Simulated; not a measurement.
# ZrO₂: infrared lines

ZrO₂ in the tetragonal space group P4₂/nmc; a = 3.558 Å and c = 5.112 Å. The modes were computed with LDA by linear response (a plane-wave cutoff of 1143 eV and 8 × 8 × 4 k-points). Each line is drawn with a width of 8 cm⁻¹, chosen for the plot; the lines are those of transverse modes, and the longitudinal ones of polar modes lie higher.

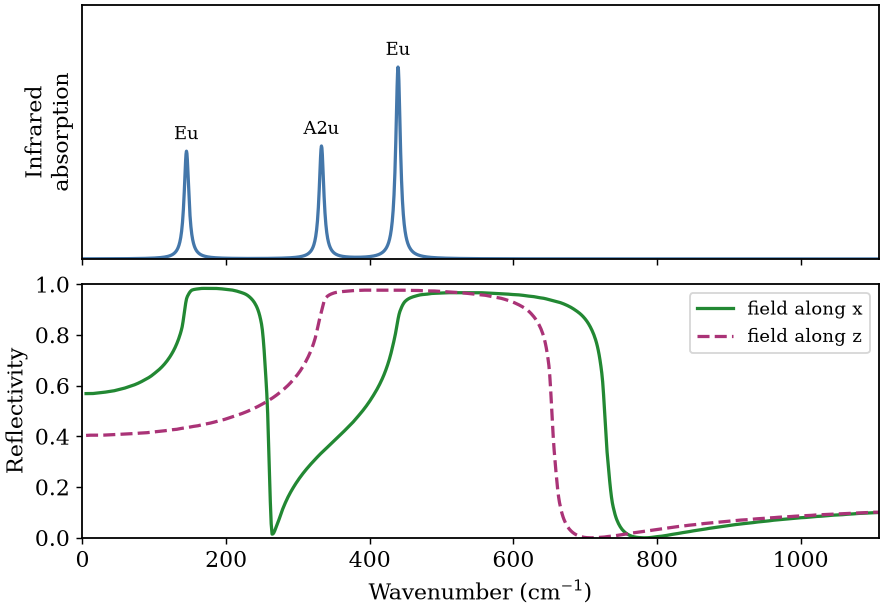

## Exercises

1. At which wavenumber is the strongest infrared line?
2. How many lines does the infrared spectrum show, counting those above 3 % of the strongest?

## Answers

1. 439.5 cm⁻¹.
2. Three, although there are 15 optical modes at the zone centre.

With the field along x more than 80 % of the light is reflected from about 135 to 250 cm⁻¹ and from about 435 to 710 cm⁻¹: reststrahlen bands. The reflectivity treats each mode as an oscillator whose damping is assumed to be 2 % of its frequency.

Pure ZrO₂ takes this form only at high temperature.

Measured cost: 3.4 min on 4 threads of Arm Neoverse V1, shared host (DFPT phonons, LDA, ZrO2, 6 atoms, k-mesh 8×8×4, cutoff 1142.9 eV).
